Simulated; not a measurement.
# C2H6BFO: one molecule under many settings, part 2 of 2

Gaussian basis; the settings change from run to run.

**9. revPBE/ANO-RCC-VTZP**

Set apart from the defaults: atoms shaken by 0.15 Å, finite nuclei, D3(BJ) dispersion.

Input file in.yaml:

```yaml
crystal:
  periodic: [false, false, false]
  atoms:
    - {symbol: B, position_ang: [-0.876557, -0.392064, 1.091394]}
    - {symbol: C, position_ang: [0.379037, 0.305321, 0.407225]}
    - {symbol: O, position_ang: [0.575270, -1.155085, 0.248069]}
    - {symbol: C, position_ang: [0.186765, 0.887030, -1.307410]}
    - {symbol: F, position_ang: [0.032830, 2.010779, -1.174742]}
    - {symbol: H, position_ang: [-0.794897, -0.369193, 2.368360]}
    - {symbol: H, position_ang: [-2.116121, -0.409802, 0.555007]}
    - {symbol: H, position_ang: [0.999421, 0.540544, 0.962583]}
    - {symbol: H, position_ang: [0.819021, -1.778347, 0.801705]}
    - {symbol: H, position_ang: [0.970603, 0.235832, -1.744108]}
    - {symbol: H, position_ang: [-0.337504, 0.052087, -1.634955]}
basis:
  gaussian: {orbitals: ANO-RCC-VTZP, nuclear_model: gaussian}
hamiltonian: {xc: {name: revPBE}, dispersion: d3bj}
output: {forces: true}
```

Started as:

```bash
$ dft run in.yaml --threads 4 --pin off --events-out ev --progress --plain --max-ram 10444MiB
```

The log of the run:

```text
Functional definition: revPBE
  name "revPBE"
  cite "Zhang & Yang, Phys. Rev. Lett. 80, 890 (1998) doi:10.1103/PhysRevLett.80.890"
  cite "Perdew, Burke & Ernzerhof, Phys. Rev. Lett. 77, 3865 (1996) doi:10.1103/PhysRevLett.77.3865"
  parameter kappa = 1.245
  parameter beta = 0.06672455060314922
  exchange = pbe_x(kappa = kappa, mu = beta*pi^2/3)
  correlation = pbe_c(beta = beta)
1477 factors; their error is unknown
mean field evaluation 1: about -7601.8010 eV, gradient 6.4e1 eV
mean field evaluation 2: about -7580.6266 eV, gradient 1.2e2 eV
mean field evaluation 4: about -7610.0744 eV, gradient 1.1e1 eV
mean field evaluation 8: about -7610.3315 eV, gradient 3.0e-1 eV
mean field evaluation 16: about -7610.2939 eV, gradient 8.2e-3 eV
mean field -7610.29391834 eV, -279.6731430563 hartree, gradient 2.9e-5 eV, S^2 0.000000; 0 other end points of the search recorded, 0 dependent functions left out
the calculation of the forces begins
reference -7610.29401717 eV, -279.6731466885 hartree; 20, 20 occupied and 214, 214 virtual orbitals, 1477 factors
Total energy: -7610.77010668 eV, -279.6906426551 hartree
Relativity: scalar
Atom 0 at    -0.876557    -0.392064     1.091394 Å, force    -1.423842     1.826767     0.161069 eV/Å
Atom 1 at     0.379037     0.305321     0.407225 Å, force   -11.640622    -4.916674   -10.267367 eV/Å
Atom 2 at     0.575270    -1.155085     0.248069 Å, force    -3.490976     3.114968    -5.805446 eV/Å
Atom 3 at     0.186765     0.887030    -1.307410 Å, force     5.046743   -17.182933     4.602206 eV/Å
Atom 4 at     0.032830     2.010779    -1.174742 Å, force    -2.483145    15.295438    -0.834623 eV/Å
Atom 5 at    -0.794897    -0.369193     2.368360 Å, force     0.058923    -0.803625    -1.271472 eV/Å
Atom 6 at    -2.116121    -0.409802     0.555007 Å, force     2.293273    -0.477359     0.577274 eV/Å
Atom 7 at     0.999421     0.540544     0.962583 Å, force    11.097153     5.389368     8.905929 eV/Å
Atom 8 at     0.819021    -1.778347     0.801705 Å, force     2.504429    -4.247933     5.300530 eV/Å
Atom 9 at     0.970603     0.235832    -1.744108 Å, force     2.850968     2.312110    -0.607956 eV/Å
Atom 10 at    -0.337504     0.052087    -1.634955 Å, force    -4.812905    -0.310126    -0.760142 eV/Å
Dipole moment:     0.418620    -0.101590    -0.132054 e Å
```

It took 3.4 s on 4 threads of Intel Xeon Platinum 8488C, shared host.

Largest force 18.491 eV/Å, dipole 2.16 D.

**10. wB97X-V/def2-TZVPP**

Input file in.yaml:

```yaml
crystal:
  periodic: [false, false, false]
  atoms:
    - {symbol: B, position_ang: [-0.861396, -0.242442, 1.067833]}
    - {symbol: C, position_ang: [0.363312, 0.186907, 0.219166]}
    - {symbol: O, position_ang: [0.201248, -1.298971, 0.265872]}
    - {symbol: C, position_ang: [0.256213, 0.619604, -1.214879]}
    - {symbol: F, position_ang: [0.146154, 1.994462, -1.236750]}
    - {symbol: H, position_ang: [-0.727962, -0.362920, 2.251232]}
    - {symbol: H, position_ang: [-1.934708, -0.311362, 0.549527]}
    - {symbol: H, position_ang: [1.297744, 0.488083, 0.689113]}
    - {symbol: H, position_ang: [0.821160, -1.661716, 0.907016]}
    - {symbol: H, position_ang: [1.139482, 0.344870, -1.801986]}
    - {symbol: H, position_ang: [-0.635847, 0.186485, -1.675544]}
basis:
  gaussian: {orbitals: def2-TZVPP}
hamiltonian: {xc: {name: wB97X-V}}
output: {forces: true}
```

The command is unchanged.

The log of the run:

```text
Functional definition: wB97X-V
  name "wB97X-V"
  cite "Mardirossian & Head-Gordon, Phys. Chem. Chem. Phys. 16, 9904 (2014) doi:10.1039/C3CP54374A"
  cite "Becke, J. Chem. Phys. 107, 8554 (1997) doi:10.1063/1.475007"
  cite "Vydrov & Van Voorhis, J. Chem. Phys. 133, 244103 (2010) doi:10.1063/1.3521275"
  parameter omega = 0.3/bohr
  parameter cx = 0.167
  parameter cx1 = 0.603
  parameter cx2 = 1.194
  parameter css0 = 0.556
  parameter css1 = -0.257
  parameter cos0 = 1.219
  parameter cos1 = -1.850
  parameter b = 6.0
  parameter c = 0.01
  exchange = spin_sum(e_x_unif_sr(omega)*poly(b97_u_x, 1 - cx, cx1, cx2)) + cx*exact_x_sr(omega) + exact_x_lr(omega)
  correlation = spin_sum(e_c_pw_same_spin*poly(b97_u_same, css0, css1))
      + integral(e_c_pw_opposite_spin*poly(b97_u_opposite, cos0, cos1)) + vv10(b, c)
1190 factors; their error is unknown
304 factors; integrals over basis functions are off by at most 1.0e-5 eV
mean field evaluation 1: about -7609.0102 eV, gradient 3.8e1 eV
mean field evaluation 2: about -7610.2363 eV, gradient 3.2e1 eV
mean field evaluation 4: about -7611.7515 eV, gradient 2.1e0 eV
mean field evaluation 8: about -7611.7658 eV, gradient 4.3e-2 eV
mean field evaluation 16: about -7611.7559 eV, gradient 1.5e-4 eV
mean field -7611.75587350 eV, -279.7268689176 hartree, gradient 5.8e-5 eV, S^2 0.000000; 0 other end points of the search recorded, 0 dependent functions left out
the calculation of the forces begins
reference -7611.75587148 eV, -279.7268688434 hartree; 20, 20 occupied and 219, 219 virtual orbitals, 1190 factors
Total energy: -7611.75587148 eV, -279.7268688434 hartree
Atom 0 at    -0.861396    -0.242442     1.067833 Å, force    -0.170474     0.044132     0.095675 eV/Å
Atom 1 at     0.363312     0.186907     0.219166 Å, force     0.111586     0.132186     0.127859 eV/Å
Atom 2 at     0.201248    -1.298971     0.265872 Å, force     0.118585    -0.208161     0.016685 eV/Å
Atom 3 at     0.256213     0.619604    -1.214879 Å, force     0.004536    -0.238790    -0.200548 eV/Å
Atom 4 at     0.146154     1.994462    -1.236750 Å, force    -0.024463     0.293789    -0.001488 eV/Å
Atom 5 at    -0.727962    -0.362920     2.251232 Å, force    -0.001057    -0.004805     0.017841 eV/Å
Atom 6 at    -1.934708    -0.311362     0.549527 Å, force    -0.019987     0.005598    -0.003060 eV/Å
Atom 7 at     1.297744     0.488083     0.689113 Å, force     0.013715    -0.003899     0.004507 eV/Å
Atom 8 at     0.821160    -1.661716     0.907016 Å, force    -0.026396    -0.016843    -0.048632 eV/Å
Atom 9 at     1.139482     0.344870    -1.801986 Å, force     0.006805    -0.003609    -0.000090 eV/Å
Atom 10 at    -0.635847     0.186485    -1.675544 Å, force    -0.012850     0.000403    -0.008750 eV/Å
Dipole moment:     0.531876    -0.429472     0.034454 e Å
```

It took 4.8 s on 4 threads of Intel Xeon Platinum 8488C, shared host; peak memory 0.75 GiB.

Largest force 0.312 eV/Å, dipole 3.29 D.

**11. The runs in one table**

| level | charge | multiplicity | geometry | functions | energy (eV) | time |
| --- | --- | --- | --- | --- | --- | --- |
| HSE06/def2-SVP | 0 | 1 | relaxed | 100 | -7596.409 | 2 s |
| wB97X/def2-TZVPD | 0 | 1 | relaxed | 245 | -7612.231 | 12 s |
| wB97X-V/6-31G* | 0 | 1 | relaxed | 87 | -7608.185 | 1.6 s |
| PBE-QIDH/ANO-RCC-VTZP | 0 | 1 | relaxed | 234 | -7609.761 | 2.5 min |
| PBE0/6-31G* | 1 | 2 | relaxed | 87 | -7591.655 | 3.1 s |
| B97/pcseg-2 | 0 | 1 | relaxed | 234 | -7611.503 | 4 s |
| r2SCANh/6-31++G** | 0 | 1 | relaxed | 131 | -7606.846 | 1.4 s |
| revPBE/ANO-RCC-VTZP | 0 | 1 | shaken | 234 | -7610.770 | 3.4 s |
| wB97X-V/def2-TZVPP | 0 | 1 | relaxed | 239 | -7611.756 | 4.8 s |

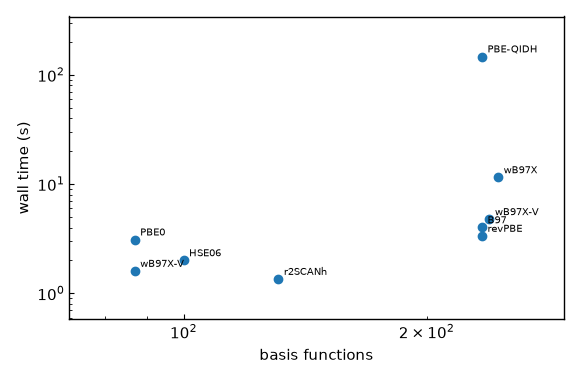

Wall time against the number of basis functions (shared host).

**12. What came out**

What follows sums up all 2 parts.

```
                                         quantity                           value
                                             runs                               9
                                         quickest        r2SCANh/6-31++G**, 1.4 s
                                          slowest  PBE-QIDH/ANO-RCC-VTZP, 2.5 min
spread of total energies, same state and geometry                         15.8 eV
                  dipole, same state and geometry                  3.28 to 3.42 D
```

**Reading.** Run time spans a factor of 109, from r2SCANh/6-31++G** to PBE-QIDH/ANO-RCC-VTZP. The jobs differ in tasks and options as well as level. The totals spread over 16 eV; they can't be compared across methods or bases. At the PBE0-D4/def2-TZVP geometry and in the same state, the sound runs without point charges leave forces up to 0.55 eV/Å (r2SCANh/6-31++G**), against 18.5 eV/Å where the atoms were moved. At that geometry and state the dipole changes by 4 % between the lowest and highest value.
